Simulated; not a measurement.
# Formation energy and levels of the self-interstitial O_i (4-fold void) in LiTaO3 (R3c), part 2 of 2

Charge states of O_i (4-fold void) in LiTaO3 (R3c), set against the band edges. Model: a cell of 80 host atoms with 1 O put in.

Place-levels on PBEsol runs: charge-transition levels and formation energies with image-charge correction and potential alignment at the atomic sites.

So far: Set-up; What was run first; place-levels, PBEsol.

### 3. place-levels, PBEsol (continued)

Levels between the charges placed, in eV above the valence top:

```
        gap (eV)  (+1/0)  (0/−1)  (−1/−2)
PBEsol      3.85    0.65    2.19     1.42
```

Corrections by state:

| charge | moment (μB) | image terms and alignment (eV) | band filling (eV) | ε used | over the lowest of its charge, as the program ranks them, band filling apart (eV) |
| --- | --- | --- | --- | --- | --- |
| +1 | 1.0 | 0.152 | - | principal values (37.55, 42.66, 42.66) | 0.000 |
| 0 | 0.0 | 0.000 | - | - | 0.000 |
| −1 | 1.0 | -0.091 | - | principal values (37.55, 42.66, 42.66) | 0.000 |
| −2 | 0.0 | -0.111 | - | principal values (37.55, 42.66, 42.66) | 0.000 |
| 0 | 2.0 | 0.000 | - | - | 1.598 |
| −2 | 2.0 | -0.156 | - | principal values (37.55, 42.66, 42.66) | 2.509 |

The charged structures listed were also run neutral, and place-levels reads from each pair, by the potential or the spins, how wide the charge is by which they differ; that can be the carrier of either run.

```csv
charge,rms radius (Å),spread where it is widest against the cell (Å),wide from (Å),reading
+1,1.4,1.00,1.47,narrow
−1,1.9,1.17,1.47,narrow
−2,3.7,2.29,1.47,wide
```

The neutral runs of these pairs need not share the spin of the lowest neutral state, and very wide values only mean spread over the cell.

From the program's caveats on the states, each cut to its opening words:

- charge +1 (1 μB): its displacements don't fall off away from the defect: farther atoms stand 0.06 Å off the host's places
- charge 0: its displacements don't fall off away from the defect: farther atoms stand 0.032 Å off the host's places
- charge −1 (1 μB): its alignment with the host at atomic sites is doubtful: the mean over the far sites moves by -0.0934 eV from their farther parts to their nearer, more than [...]
- charge −1 (1 μB): its displacements don't fall off away from the defect: farther atoms stand 0.04 Å off the host's places
- charge −2: it parts from the run at its places by a charge that spreads by about 2.3 Å along one vector (1.5 Å or more is wide), by its potential at epsilon [5.06, 5.06, [...]
- charge −2: its alignment with the host at atomic sites is doubtful: the mean over the far sites moves by -0.1412 eV from their farther parts to their nearer, more than [...]
- charge −2: its sublattices stand up to 0.0511 Å off the host's, which by the two runs' forces adds about -0.01 eV to its energy against the host's, and moves the band [...]
- charge −2: its displacements don't fall off away from the defect: farther atoms stand 0.067 Å off the host's places
- charge 0 (2 μB): its sublattices stand up to 0.0223 Å off the host's, which by the two runs' forces adds about +0.01 eV to its energy against the host's, and moves the band [...]
- charge 0 (2 μB): its displacements don't fall off away from the defect: farther atoms stand 0.019 Å off the host's places
- charge −2 (2 μB): it parts from the run at its places by a charge that spreads by about 1.9 Å along one vector (1.5 Å or more is wide), by the spins about the atoms, where the [...]
- charge −2 (2 μB): its alignment with the host at atomic sites is doubtful: the mean over the far sites moves by -0.0625 eV from their farther parts to their nearer, more than [...]
- charge −2 (2 μB): the host's ions (past the first shell or, of a walk that freed a part, those that it held) aren't shown at rest: they stand up to 0.190 Å off their sites, 0.34 [...]
- charge −2 (2 μB): its sublattices stand up to 0.0530 Å off the host's, which by the two runs' forces adds about -0.06 eV to its energy against the host's, and moves the band [...]

Chemical potentials of the elements' reference phases, run alike. Formation energies (elemental references), with the Fermi level at the valence top and at the conduction bottom (gap 3.85 eV):

```
charge  at valence top (eV)  at conduction bottom (eV)  correction included (eV)
    +1                 0.95                       4.80                      0.15
     0                 1.60                       1.60                      0.00
    −1                 3.79                      -0.06                     -0.09
    −2                 5.21                      -2.50                     -0.11
```

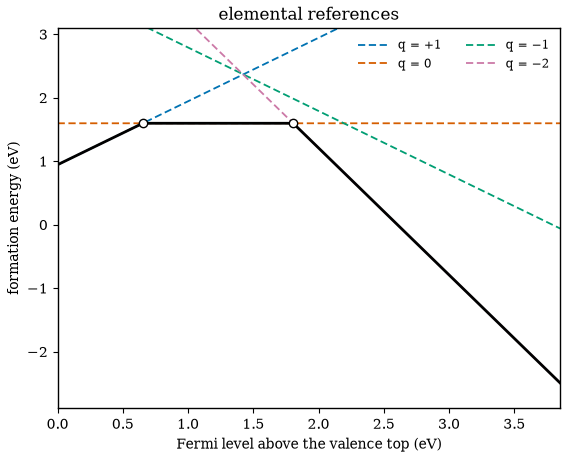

Formation energy against Fermi level; the thick line follows the lowest charge state and circles mark the transition levels.

Charge transition levels, in eV, zero at the valence-band top of the host:

|  | conduction bottom | valence top |
| --- | --- | --- |
| O_i (4-fold void) | 3.85 | 0.00 |

|  | level | energy (eV) |
| --- | --- | --- |
| O_i (4-fold void) | (+1/0) | 0.65 |
| O_i (4-fold void) | (0/−2) | 1.81 |

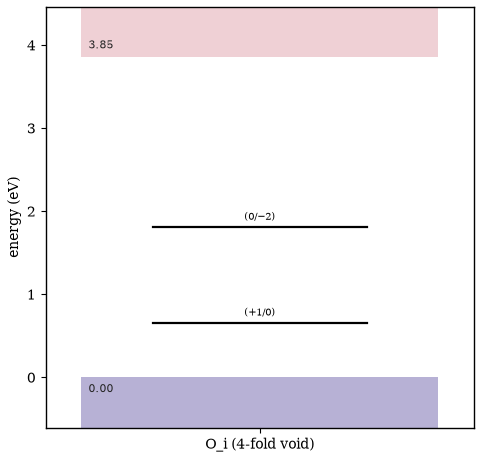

Charge transition levels. Shaded: valence and conduction bands.

### 4. The same at the relaxations' own k-points

The relaxations' own energies give the levels at their sampling, for comparison.

Input file levels.relax_mesh.yaml:

```yaml
host:
  run: host.relax.run
  levels_from: { run: edges.relax.run }
states: [qm2.relax.run, qm2_M2.relax.run, qm1_M1.relax.run, q0.relax.run, q0_M2.relax.run, qp1_M1.relax.run]
chemical_potentials:
  O:
    energy: -558.282649
    dataset: "<sha256 of the dataset>"
```

Launch:

```console
$ dft place-levels levels.relax_mesh.yaml -- --threads 4 --pin off --max-ram 14131MiB
```

The log of the run:

```text
(+1/0) 0.669 eV above the valence edge, 3.183 eV under the conduction edge
[...]
formation energy of charge +1: +0.921 eV with the Fermi level at the valence edge
formation energy of charge 0: +1.590 eV with the Fermi level at the valence edge
formation energy of charge -1: +3.810 eV with the Fermi level at the valence edge
formation energy of charge -2: +5.240 eV with the Fermi level at the valence edge
  edges by pbesol of host.levels_from (edges.relax.run), its mesh sampled to repeats of 35.97 Å (the valence edge +0.003 eV and the conduction edge -0.172 eV from those of the host's own run), gap 3.852 eV; the host is sampled to repeats of 10.28 Å
[... the lines on each state left out ...]
```

Elapsed: 0.27 s, on 4 threads of Arm Neoverse V1, shared host.

Levels between neighbouring charges, in eV above the valence top:

```
                        gap (eV)  (+1/0)  (0/−1)  (−1/−2)
one point at (¼, ¼, ¼)      3.85    0.67    2.22     1.43
  a 2×2×2 shifted mesh      3.85    0.65    2.19     1.42
```

Going from one point at (¼, ¼, ¼) to a 2×2×2 shifted mesh moves the levels that carry no band-filling term by up to 0.03 eV and formation energies against the elements by up to 0.03 eV.

### 5. Summary of results

| Quantity | Value |
| --- | --- |
| gap of the host | 3.85 eV (PBEsol) |
| level (plus 1/0) | 0.65 eV above the valence top |
| level (0/minus 1) | 2.19 eV above the valence top, not a change between lowest states |
| level (minus 1/minus 2) | 1.42 eV above the valence top, not a change between lowest states |
| level (0/minus 2) | 1.81 eV above the valence top |
| lowest of the charges placed, just above the valence top (0.02 eV) | +1 |
| lowest of the charges placed, just below the conduction bottom (0.02 eV) | −2 |
| lowest formation energy at mid-gap of the charges run, elemental references | 1.36 eV |

In words: Of the charges placed (−2, −1, 0 and +1), the lowest changes at 0.65 eV (+1/0) and 1.81 eV (0/−2) above the valence top, in a gap of 3.85 eV. (0/−2) passes over charge −1, which lies 0.39 eV above the two there; a lower structure or spin state of it, if missed, would change that. Charges above +1 and below −2 were not placed, so these runs say nothing of levels that involve them. States placed: +1 at 1 μB; 0 at 0 μB and 2 μB; −1 at 1 μB; −2 at 0 μB and 2 μB. Other spin states or structures, where not listed, weren't placed. At charge 0 and +1 the atom put in ends up to 1.5 Å from its starting place, so the name tells the start alone and the levels can join different sites. Going from one point at (¼, ¼, ¼) to a 2×2×2 shifted mesh moves the levels that carry no band-filling term by up to 0.03 eV and formation energies against the elements by up to 0.03 eV. The program doubts the alignment of potentials for at least one state, a sign that the cell is small. What this leaves open: PBEsol makes the gap too small and tends to spread out bound carriers; where a gas molecule sets a chemical potential or the host's formation energy, its binding is uncorrected; spin–orbit coupling, which can matter with heavy atoms, is left out; force components of up to 0.21 eV/Å remain in a run at the final settings.

[Logs are printed without paths, hosts, clocks, repeated set-up lines and the standing remarks that a program may print on its own settings, such as how far it seeks lower states.]

[Hosts, paths, dates, database ids (printed as entryN), source tags and the programs' standing remarks are cut or masked in the printed files.]

[Where a table of states has a column of steps, it counts the stored structures, which are thinned; the runs took as many ionic steps or more.]

[A defect's name tells the site on which it was built; relaxed atoms can leave that site.]

[For some hosts the program warned that the k-mesh of the response run may be too coarse for force constants and the static dielectric constant; such warnings are not shown here.]
